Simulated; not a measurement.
# C₆H₉ClO₆Si: single points with varied inputs

How do the results and run time of C₆H₉ClO₆Si respond when the settings are drawn wide?

Method: the settings change from run to run; program: unnamed code, Gaussian basis.

**1. The molecule**

The geometry comes from an earlier relaxation with PBE0-D4 in a triple-zeta def2 set; it is a stationary point, not always the lowest conformer.

23 atoms, charge 0, spin multiplicity 1.

Atoms are counted from 1 here; the program's logs count them from 0.

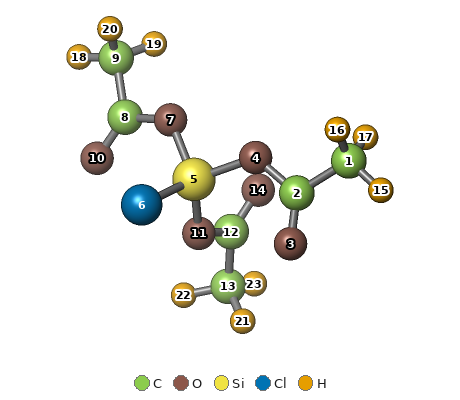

The structure; carbon green, oxygen brown, silicon yellow, chlorine blue, hydrogen amber; atoms are numbered from 1 in the order of the file.

**2. B2PLYP/6-31G**

Options: atoms shaken by 0.08 Å, relativity set to scalar.

in.yaml reads:

```yaml
crystal:
  periodic: [false, false, false]
  atoms:
    - {symbol: C, position_ang: [-2.680667, 0.292636, 2.520650]}
    - {symbol: C, position_ang: [-1.861314, 0.885327, 1.557798]}
    - {symbol: O, position_ang: [-2.320978, 1.888543, 0.795472]}
    - {symbol: O, position_ang: [-0.709258, 0.332734, 1.394973]}
    - {symbol: Si, position_ang: [0.624698, 0.933348, 0.340701]}
    - {symbol: Cl, position_ang: [1.290365, 2.822265, 0.929531]}
    - {symbol: O, position_ang: [1.506948, -0.476965, 0.682471]}
    - {symbol: C, position_ang: [2.674050, -0.707055, -0.261585]}
    - {symbol: C, position_ang: [3.460029, -1.795966, 0.137750]}
    - {symbol: O, position_ang: [2.750757, 0.162864, -1.069043]}
    - {symbol: O, position_ang: [-0.206464, 1.008466, -1.150375]}
    - {symbol: C, position_ang: [-0.605836, 0.101264, -1.704543]}
    - {symbol: C, position_ang: [-1.206976, 0.132486, -3.029860]}
    - {symbol: O, position_ang: [-0.840724, -1.124875, -1.126649]}
    - {symbol: H, position_ang: [-3.802863, 0.766515, 2.816193]}
    - {symbol: H, position_ang: [-2.186184, 0.629545, 3.639179]}
    - {symbol: H, position_ang: [-2.782548, -0.773461, 2.531958]}
    - {symbol: H, position_ang: [4.321364, -1.977547, -0.330129]}
    - {symbol: H, position_ang: [2.682284, -2.722008, 0.188699]}
    - {symbol: H, position_ang: [3.885171, -1.618021, 1.209085]}
    - {symbol: H, position_ang: [-1.776645, 1.261621, -3.073636]}
    - {symbol: H, position_ang: [-0.300500, 0.623519, -3.712858]}
    - {symbol: H, position_ang: [-1.635380, -0.611951, -3.630565]}
basis:
  gaussian: {orbitals: 6-31G}
hamiltonian: {xc: {name: B2PLYP}, pseudopotentials: {relativity: scalar}}
output: {forces: true}
```

The run is started by

```console
> dft run in.yaml --threads 10 --pin off --events-out ev --progress --plain --max-ram 110592MiB --backend cpu
```

Log:

```text
Functional definition: B2PLYP
  name "B2PLYP"
  cite "Grimme, J. Chem. Phys. 124, 034108 (2006) doi:10.1063/1.2148954"
  cite "Becke, Phys. Rev. A 38, 3098 (1988) doi:10.1103/PhysRevA.38.3098"
  cite "Lee, Yang & Parr, Phys. Rev. B 37, 785 (1988) doi:10.1103/PhysRevB.37.785"
  parameter a = 0.53
  parameter c = 0.27
  exchange = (1 - a)*b88_x + a*exact_x
  correlation = (1 - c)*lyp_c + c*(mp2_os + mp2_ss)
1783 factors; integrals over basis functions are off by at most 2.1e-4 eV
mean field evaluation 1: about -39038.6820 eV, gradient 8.9e1 eV
mean field evaluation 2: about -39038.6778 eV, gradient 8.9e1 eV
mean field evaluation 4: about -39053.8369 eV, gradient 2.7e1 eV
mean field evaluation 8: about -39055.1912 eV, gradient 6.6e-1 eV
mean field evaluation 16: about -39055.1894 eV, gradient 2.8e-3 eV
mean field -39055.18941864 eV, -1435.2517385770 hartree, gradient 6.9e-6 eV, S^2 0.000000; 0 other end points of the search recorded, 0 dependent functions left out
22 core orbitals not correlated: weight in the atoms' cores, before any rotation towards them, 1.000 or more for the frozen orbitals, at most 0.000 for the correlated occupied ones
reference -39055.18962823 eV, -1435.2517462793 hartree; 40, 40 occupied and 90, 90 virtual orbitals, 1783 factors
second order -49.12319557 eV of doubles, -0.00000000 eV of singles
the calculation of the forces begins
Total energy: -39068.45289104 eV, -1435.7391621972 hartree
Relativity: scalar
Atom 0 at    -2.680667     0.292636     2.520650 Å, force    -3.778449     1.418632     7.937302 eV/Å
Atom 1 at    -1.861314     0.885327     1.557798 Å, force    -4.005594     5.449417    -4.832274 eV/Å
Atom 2 at    -2.320978     1.888543     0.795472 Å, force     2.131085    -2.687045     2.182891 eV/Å
Atom 3 at    -0.709258     0.332734     1.394973 Å, force     3.925530    -0.116179    -0.277633 eV/Å
Atom 4 at     0.624698     0.933348     0.340701 Å, force    -2.520953    -1.313158     2.073568 eV/Å
Atom 5 at     1.290365     2.822265     0.929531 Å, force     0.381750     0.487489    -0.026071 eV/Å
Atom 6 at     1.506948    -0.476965     0.682471 Å, force     2.399672    -1.099095    -0.614687 eV/Å
Atom 7 at     2.674050    -0.707055    -0.261585 Å, force    -3.053349     1.261107     3.337193 eV/Å
Atom 8 at     3.460029    -1.795966     0.137750 Å, force    -2.886428    -3.325483     5.089495 eV/Å
Atom 9 at     2.750757     0.162864    -1.069043 Å, force     1.064740     2.338085    -3.522396 eV/Å
Atom 10 at    -0.206464     1.008466    -1.150375 Å, force     7.130920    13.874360     6.804014 eV/Å
Atom 11 at    -0.605836     0.101264    -1.704543 Å, force    -9.613110   -19.806208    -6.421109 eV/Å
Atom 12 at    -1.206976     0.132486    -3.029860 Å, force     2.668853     8.731410    -3.033043 eV/Å
Atom 13 at    -0.840724    -1.124875    -1.126649 Å, force     1.772511     3.401197    -0.891236 eV/Å
Atom 14 at    -3.802863     0.766515     2.816193 Å, force     3.006462    -1.052335    -1.956449 eV/Å
Atom 15 at    -2.186184     0.629545     3.639179 Å, force    -0.831283    -1.348209    -2.705045 eV/Å
Atom 16 at    -2.782548    -0.773461     2.531958 Å, force     0.276293    -0.693263    -0.176226 eV/Å
Atom 17 at     4.321364    -1.977547    -0.330129 Å, force     3.053454    -0.866285    -3.107020 eV/Å
Atom 18 at     2.682284    -2.722008     0.188699 Å, force     2.275427     1.805120     0.015902 eV/Å
Atom 19 at     3.885171    -1.618021     1.209085 Å, force    -1.429904    -0.279565    -1.311836 eV/Å
Atom 20 at    -1.776645     1.261621    -3.073636 Å, force     0.476556    -3.252432     0.083394 eV/Å
Atom 21 at    -0.300500     0.623519    -3.712858 Å, force    -1.651672    -1.467058     1.013803 eV/Å
Atom 22 at    -1.635380    -0.611951    -3.630565 Å, force    -0.792510    -1.460500     0.337464 eV/Å
Dipole moment:     1.070625    -0.448476     0.156555 e Å
```

Run time: 7 s. Hardware: 10 threads of AMD EPYC 7R13, shared host; peak memory 0.71 GiB.

Largest force 22.933 eV/Å, dipole 5.63 D.

**3. SPW92/cc-pVDZ**

in.yaml reads:

```yaml
crystal:
  periodic: [false, false, false]
  atoms:
    - {symbol: C, position_ang: [-2.715543, 0.336276, 2.692099]}
    - {symbol: C, position_ang: [-1.904951, 0.967728, 1.610614]}
    - {symbol: O, position_ang: [-2.269191, 1.832744, 0.867569]}
    - {symbol: O, position_ang: [-0.660057, 0.435529, 1.546558]}
    - {symbol: Si, position_ang: [0.464380, 0.855389, 0.420875]}
    - {symbol: Cl, position_ang: [1.256548, 2.657745, 0.842136]}
    - {symbol: O, position_ang: [1.575250, -0.337554, 0.646559]}
    - {symbol: C, position_ang: [2.606965, -0.581853, -0.197928]}
    - {symbol: C, position_ang: [3.401869, -1.767007, 0.236845]}
    - {symbol: O, position_ang: [2.814536, 0.092522, -1.164960]}
    - {symbol: O, position_ang: [-0.117873, 0.953041, -1.110996]}
    - {symbol: C, position_ang: [-0.734789, -0.081677, -1.728802]}
    - {symbol: C, position_ang: [-1.168952, 0.281346, -3.107096]}
    - {symbol: O, position_ang: [-0.888900, -1.141515, -1.189753]}
    - {symbol: H, position_ang: [-3.701642, 0.791485, 2.729270]}
    - {symbol: H, position_ang: [-2.204793, 0.455145, 3.649578]}
    - {symbol: H, position_ang: [-2.799138, -0.735411, 2.500454]}
    - {symbol: H, position_ang: [4.228072, -1.930566, -0.449911]}
    - {symbol: H, position_ang: [2.753187, -2.644821, 0.266258]}
    - {symbol: H, position_ang: [3.774983, -1.606177, 1.250104]}
    - {symbol: H, position_ang: [-1.849381, 1.133721, -3.056664]}
    - {symbol: H, position_ang: [-0.299258, 0.594539, -3.688023]}
    - {symbol: H, position_ang: [-1.656623, -0.567327, -3.579086]}
basis:
  gaussian: {orbitals: cc-pVDZ}
hamiltonian: {xc: {name: SPW92}}
output: {forces: true}
```

Launched as before.

Log:

```text
Functional definition: SPW92
  name "SPW92"
  cite "Dirac, Proc. Camb. Phil. Soc. 26, 376 (1930) doi:10.1017/S0305004100016108"
  cite "Slater, Phys. Rev. 81, 385 (1951) doi:10.1103/PhysRev.81.385"
  cite "Perdew & Wang, Phys. Rev. B 45, 13244 (1992) doi:10.1103/PhysRevB.45.13244"
  exchange = slater_x
  correlation = pw_c
2914 factors; their error is unknown
mean field evaluation 1: about -38814.8001 eV, gradient 1.1e2 eV
mean field evaluation 2: about -38771.9787 eV, gradient 1.8e2 eV
mean field evaluation 4: about -38840.0617 eV, gradient 1.5e1 eV
mean field evaluation 8: about -38840.4695 eV, gradient 3.3e-1 eV
mean field evaluation 16: about -38840.3170 eV, gradient 2.7e-3 eV
mean field -38840.31696273 eV, -1427.3553214678 hartree, gradient 2.7e-5 eV, S^2 0.000000; 0 other end points of the search recorded, 0 dependent functions left out
the calculation of the forces begins
reference -38840.31701461 eV, -1427.3553233744 hartree; 62, 62 occupied and 187, 187 virtual orbitals, 2914 factors
Total energy: -38840.31701461 eV, -1427.3553233744 hartree
Atom 0 at    -2.715543     0.336276     2.692099 Å, force     0.416413     0.291709    -0.506481 eV/Å
Atom 1 at    -1.904951     0.967728     1.610614 Å, force    -0.048174    -0.539111     0.593605 eV/Å
Atom 2 at    -2.269191     1.832744     0.867569 Å, force    -0.251117     0.745524    -0.700791 eV/Å
Atom 3 at    -0.660057     0.435529     1.546558 Å, force    -0.421850    -0.597416     0.942311 eV/Å
Atom 4 at     0.464380     0.855389     0.420875 Å, force     0.123905     0.499128    -0.121565 eV/Å
Atom 5 at     1.256548     2.657745     0.842136 Å, force     0.213859     0.494690     0.106259 eV/Å
Atom 6 at     1.575250    -0.337554     0.646559 Å, force     0.504370    -0.920694     0.566958 eV/Å
Atom 7 at     2.606965    -0.581853    -0.197928 Å, force     0.107803    -0.595092     0.527066 eV/Å
Atom 8 at     3.401869    -1.767007     0.236845 Å, force    -0.395389     0.571415    -0.180217 eV/Å
Atom 9 at     2.814536     0.092522    -1.164960 Å, force     0.107283     0.627833    -0.836850 eV/Å
Atom 10 at    -0.117873     0.953041    -1.110996 Å, force    -0.266514     0.540799    -1.134942 eV/Å
Atom 11 at    -0.734789    -0.081677    -1.728802 Å, force    -0.045626     0.530274    -0.571205 eV/Å
Atom 12 at    -1.168952     0.281346    -3.107096 Å, force     0.216359    -0.157648     0.664853 eV/Å
Atom 13 at    -0.888900    -1.141515    -1.189753 Å, force    -0.095693    -0.876743     0.529390 eV/Å
Atom 14 at    -3.701642     0.791485     2.729270 Å, force    -0.578145     0.287352     0.001913 eV/Å
Atom 15 at    -2.204793     0.455145     3.649578 Å, force     0.302067     0.035116     0.559609 eV/Å
Atom 16 at    -2.799138    -0.735411     2.500454 Å, force    -0.029517    -0.631385    -0.088749 eV/Å
Atom 17 at     4.228072    -1.930566    -0.449911 Å, force     0.482965    -0.074903    -0.421688 eV/Å
Atom 18 at     2.753187    -2.644821     0.266258 Å, force    -0.378197    -0.512173     0.047885 eV/Å
Atom 19 at     3.774983    -1.606177     1.250104 Å, force     0.197620     0.068412     0.601522 eV/Å
Atom 20 at    -1.849381     1.133721    -3.056664 Å, force    -0.374120     0.516961     0.018077 eV/Å
Atom 21 at    -0.299258     0.594539    -3.688023 Å, force     0.498550     0.214176    -0.337117 eV/Å
Atom 22 at    -1.656623    -0.567327    -3.579086 Å, force    -0.286853    -0.518224    -0.259844 eV/Å
Dipole moment:    -0.051199    -0.405538     0.219825 e Å
```

Run time: 1.6 s. Hardware: 10 threads of AMD EPYC 7R13, shared host; peak memory 0.58 GiB.

Largest force 1.285 eV/Å, dipole 2.23 D.

**4. SPW92/pcseg-2**

This run has multiplicity 3, a grid of angular degree 11, the search for lower states set to full.

Changes to in.yaml since step 3:

```diff
@@ -27,4 +27,5 @@
 basis:
-  gaussian: {orbitals: cc-pVDZ}
+  gaussian: {orbitals: pcseg-2, final_grid: {core_spheres: 5, valence_spheres: 4, degree: 11}}
+magnetization: {spin_polarized: true, initial_magnetization: 2}
 hamiltonian: {xc: {name: SPW92}}
-output: {forces: true}
+scf: {lower_state_search: full}
```

The run is started by

```console
> dft run in.yaml --threads 10 --pin off --events-out ev --progress --plain --max-ram 110592MiB --backend cuda --devices 0, --max-vram 75GiB
```

Log:

```text
Functional definition: SPW92
  name "SPW92"
  cite "Dirac, Proc. Camb. Phil. Soc. 26, 376 (1930) doi:10.1017/S0305004100016108"
  cite "Slater, Phys. Rev. 81, 385 (1951) doi:10.1103/PhysRev.81.385"
  cite "Perdew & Wang, Phys. Rev. B 45, 13244 (1992) doi:10.1103/PhysRevB.45.13244"
  exchange = slater_x
  correlation = pw_c
2880 factors; their error is unknown
mean field evaluation 1: about -38799.2449 eV, gradient 1.0e2 eV
mean field evaluation 2: about -38431.0950 eV, gradient 2.8e2 eV
mean field evaluation 4: about -38821.6342 eV, gradient 6.8e1 eV
mean field evaluation 8: about -38838.8167 eV, gradient 2.7e1 eV
mean field evaluation 16: about -38844.2431 eV, gradient 4.9e0 eV
mean field evaluation 32: about -38844.6619 eV, gradient 1.3e-5 eV
mean field evaluation 64: about -38838.2628 eV, gradient 2.3e1 eV
mean field evaluation 96: about -38844.6622 eV, gradient 4.1e-3 eV
mean field evaluation 128: about -38844.4056 eV, gradient 1.1e-2 eV
mean field evaluation 160: about -38844.3479 eV, gradient 1.8e0 eV
mean field evaluation 192: about -38799.2443 eV, gradient 9.0e1 eV
mean field evaluation 224: about -38829.6877 eV, gradient 2.7e1 eV
mean field evaluation 256: about -38839.0517 eV, gradient 2.7e1 eV
mean field evaluation 288: about -38844.6104 eV, gradient 3.9e-1 eV
mean field evaluation 320: about -38844.4056 eV, gradient 1.2e-2 eV
mean field evaluation 352: about -38658.0443 eV, gradient 1.8e2 eV
mean field evaluation 384: about -38824.6748 eV, gradient 6.2e1 eV
mean field evaluation 416: about -37724.8254 eV, gradient 4.0e2 eV
mean field -38844.66216817 eV, -1427.5150048227 hartree, gradient 4.0e-6 eV, S^2 2.002831; 22 other end points of the search recorded, 0 dependent functions left out
reference -38844.66224853 eV, -1427.5150077758 hartree; 63, 61 occupied and 491, 493 virtual orbitals, 2880 factors
Total energy: -38844.66224853 eV, -1427.5150077758 hartree
```

Run time: 33 s. Hardware: 1 × H100 with 10 threads of AMD EPYC 7R13, shared host; peak host memory 1.7 GiB.

⟨S²⟩ 2.003.

**5. wB97X-V/def2-SVP**

Options: charge +1, multiplicity 2, coordinates scaled by 0.92, a point charge of 0.50 e beside it.

in.yaml reads:

```yaml
crystal:
  periodic: [false, false, false]
  atoms:
    - {symbol: C, position_ang: [-2.498300, 0.309373, 2.476731]}
    - {symbol: C, position_ang: [-1.752555, 0.890309, 1.481765]}
    - {symbol: O, position_ang: [-2.087656, 1.686125, 0.798163]}
    - {symbol: O, position_ang: [-0.607252, 0.400686, 1.422833]}
    - {symbol: Si, position_ang: [0.427230, 0.786958, 0.387205]}
    - {symbol: Cl, position_ang: [1.156024, 2.445126, 0.774765]}
    - {symbol: O, position_ang: [1.449230, -0.310550, 0.594835]}
    - {symbol: C, position_ang: [2.398408, -0.535305, -0.182094]}
    - {symbol: C, position_ang: [3.129720, -1.625647, 0.217898]}
    - {symbol: O, position_ang: [2.589373, 0.085120, -1.071764]}
    - {symbol: O, position_ang: [-0.108443, 0.876798, -1.022116]}
    - {symbol: C, position_ang: [-0.676006, -0.075143, -1.590498]}
    - {symbol: C, position_ang: [-1.075436, 0.258838, -2.858528]}
    - {symbol: O, position_ang: [-0.817788, -1.050194, -1.094573]}
    - {symbol: H, position_ang: [-3.405511, 0.728166, 2.510928]}
    - {symbol: H, position_ang: [-2.028410, 0.418734, 3.357611]}
    - {symbol: H, position_ang: [-2.575207, -0.676578, 2.300418]}
    - {symbol: H, position_ang: [3.889826, -1.776121, -0.413918]}
    - {symbol: H, position_ang: [2.532932, -2.433236, 0.244958]}
    - {symbol: H, position_ang: [3.472985, -1.477683, 1.150096]}
    - {symbol: H, position_ang: [-1.701430, 1.043023, -2.812131]}
    - {symbol: H, position_ang: [-0.275317, 0.546976, -3.392981]}
    - {symbol: H, position_ang: [-1.524094, -0.521941, -3.292759]}
basis:
  gaussian: {orbitals: def2-SVP, point_charges: [{charge: 0.50, position_ang: [8.835, -0.774, -0.211]}]}
total_charge: 1
magnetization: {spin_polarized: true, initial_magnetization: 1}
hamiltonian: {xc: {name: wB97X-V}}
```

The run is started by

```console
> dft run in.yaml --threads 10 --pin off --events-out ev --progress --plain --max-ram 110592MiB --backend cpu
```

Log:

```text
Functional definition: wB97X-V
  name "wB97X-V"
  cite "Mardirossian & Head-Gordon, Phys. Chem. Chem. Phys. 16, 9904 (2014) doi:10.1039/C3CP54374A"
  cite "Becke, J. Chem. Phys. 107, 8554 (1997) doi:10.1063/1.475007"
  cite "Vydrov & Van Voorhis, J. Chem. Phys. 133, 244103 (2010) doi:10.1063/1.3521275"
  parameter omega = 0.3/bohr
  parameter cx = 0.167
  parameter cx1 = 0.603
  parameter cx2 = 1.194
  parameter css0 = 0.556
  parameter css1 = -0.257
  parameter cos0 = 1.219
  parameter cos1 = -1.850
  parameter b = 6.0
  parameter c = 0.01
  exchange = spin_sum(e_x_unif_sr(omega)*poly(b97_u_x, 1 - cx, cx1, cx2)) + cx*exact_x_sr(omega) + exact_x_lr(omega)
  correlation = spin_sum(e_c_pw_same_spin*poly(b97_u_same, css0, css1))
      + integral(e_c_pw_opposite_spin*poly(b97_u_opposite, cos0, cos1)) + vv10(b, c)
2418 factors; integrals over basis functions are off by at most 1.1e-3 eV
588 factors; integrals over basis functions are off by at most 5.9e-6 eV
mean field evaluation 1: about -38987.4825 eV, gradient 7.2e1 eV
mean field evaluation 2: about -38987.5106 eV, gradient 7.5e1 eV
mean field evaluation 4: about -39007.5940 eV, gradient 1.0e1 eV
mean field evaluation 8: about -39008.3794 eV, gradient 8.5e-1 eV
mean field evaluation 16: about -39008.9586 eV, gradient 4.6e-1 eV
mean field evaluation 32: about -39008.9743 eV, gradient 1.2e-2 eV
mean field evaluation 64: about -39008.0968 eV, gradient 1.3e1 eV
mean field -39008.97431606 eV, -1433.5533648828 hartree, gradient 1.4e-5 eV, S^2 0.755860; 6 other end points of the search recorded, 0 dependent functions left out
reference -39008.97431375 eV, -1433.5533647978 hartree; 62, 61 occupied and 187, 188 virtual orbitals, 2418 factors
Total energy: -39008.97431375 eV, -1433.5533647978 hartree
```

Wall time 38 s (10 threads of AMD EPYC 7R13, shared host); peak memory 2.3 GiB.

⟨S²⟩ 0.756.

**6. wB97X-V/cc-pVDZ**

Options: charge +1, multiplicity 2, atoms shaken by 0.08 Å, a grid of angular degree 11.

in.yaml reads:

```yaml
crystal:
  periodic: [false, false, false]
  atoms:
    - {symbol: C, position_ang: [-2.640990, 0.263760, 2.724712]}
    - {symbol: C, position_ang: [-1.840410, 1.098425, 1.659077]}
    - {symbol: O, position_ang: [-2.233121, 1.974121, 0.886330]}
    - {symbol: O, position_ang: [-0.700549, 0.467464, 1.628084]}
    - {symbol: Si, position_ang: [0.446960, 0.746033, 0.328418]}
    - {symbol: Cl, position_ang: [1.315585, 2.633920, 0.905020]}
    - {symbol: O, position_ang: [1.647335, -0.217461, 0.675305]}
    - {symbol: C, position_ang: [2.615726, -0.683858, -0.102889]}
    - {symbol: C, position_ang: [3.531606, -1.793650, 0.225992]}
    - {symbol: O, position_ang: [2.735513, 0.098890, -1.219033]}
    - {symbol: O, position_ang: [-0.190851, 0.794058, -1.252850]}
    - {symbol: C, position_ang: [-0.768825, -0.108498, -1.762885]}
    - {symbol: C, position_ang: [-1.171828, 0.341121, -3.145478]}
    - {symbol: O, position_ang: [-0.779495, -1.165536, -1.189222]}
    - {symbol: H, position_ang: [-3.587169, 0.676467, 2.455720]}
    - {symbol: H, position_ang: [-2.173036, 0.474932, 3.769263]}
    - {symbol: H, position_ang: [-2.969356, -0.671771, 2.510425]}
    - {symbol: H, position_ang: [4.201190, -1.894696, -0.377447]}
    - {symbol: H, position_ang: [2.643692, -2.677884, 0.307876]}
    - {symbol: H, position_ang: [3.917231, -1.549463, 1.273365]}
    - {symbol: H, position_ang: [-1.751148, 1.103159, -3.132025]}
    - {symbol: H, position_ang: [-0.262039, 0.653827, -3.676341]}
    - {symbol: H, position_ang: [-1.735497, -0.489329, -3.642619]}
basis:
  gaussian: {orbitals: cc-pVDZ, final_grid: {core_spheres: 5, valence_spheres: 4, degree: 11}}
total_charge: 1
magnetization: {spin_polarized: true, initial_magnetization: 1}
hamiltonian: {xc: {name: wB97X-V}}
```

The command is unchanged.

Log:

```text
Functional definition: wB97X-V
  name "wB97X-V"
  cite "Mardirossian & Head-Gordon, Phys. Chem. Chem. Phys. 16, 9904 (2014) doi:10.1039/C3CP54374A"
  cite "Becke, J. Chem. Phys. 107, 8554 (1997) doi:10.1063/1.475007"
  cite "Vydrov & Van Voorhis, J. Chem. Phys. 133, 244103 (2010) doi:10.1063/1.3521275"
  parameter omega = 0.3/bohr
  parameter cx = 0.167
  parameter cx1 = 0.603
  parameter cx2 = 1.194
  parameter css0 = 0.556
  parameter css1 = -0.257
  parameter cos0 = 1.219
  parameter cos1 = -1.850
  parameter b = 6.0
  parameter c = 0.01
  exchange = spin_sum(e_x_unif_sr(omega)*poly(b97_u_x, 1 - cx, cx1, cx2)) + cx*exact_x_sr(omega) + exact_x_lr(omega)
  correlation = spin_sum(e_c_pw_same_spin*poly(b97_u_same, css0, css1))
      + integral(e_c_pw_opposite_spin*poly(b97_u_opposite, cos0, cos1)) + vv10(b, c)
2317 factors; integrals over basis functions are off by at most 1.2e-3 eV
663 factors; integrals over basis functions are off by at most 5.1e-6 eV
mean field evaluation 1: about -39014.5236 eV, gradient 6.9e1 eV
mean field evaluation 2: about -39002.6457 eV, gradient 9.0e1 eV
mean field evaluation 4: about -39032.7645 eV, gradient 7.5e0 eV
mean field evaluation 8: about -39033.1484 eV, gradient 2.4e0 eV
mean field evaluation 16: about -39033.9557 eV, gradient 3.0e-1 eV
mean field evaluation 32: about -39032.9156 eV, gradient 1.2e1 eV
mean field -39033.95663855 eV, -1434.4714483005 hartree, gradient 1.8e-5 eV, S^2 0.755662; 4 other end points of the search recorded, 0 dependent functions left out
reference -39033.95663644 eV, -1434.4714482229 hartree; 62, 61 occupied and 187, 188 virtual orbitals, 2317 factors
Total energy: -39033.95663644 eV, -1434.4714482229 hartree
```

It took 18 s on 10 threads of AMD EPYC 7R13, shared host; peak memory 2 GiB.

⟨S²⟩ 0.756.

(Part 1 of 2 ends here.)
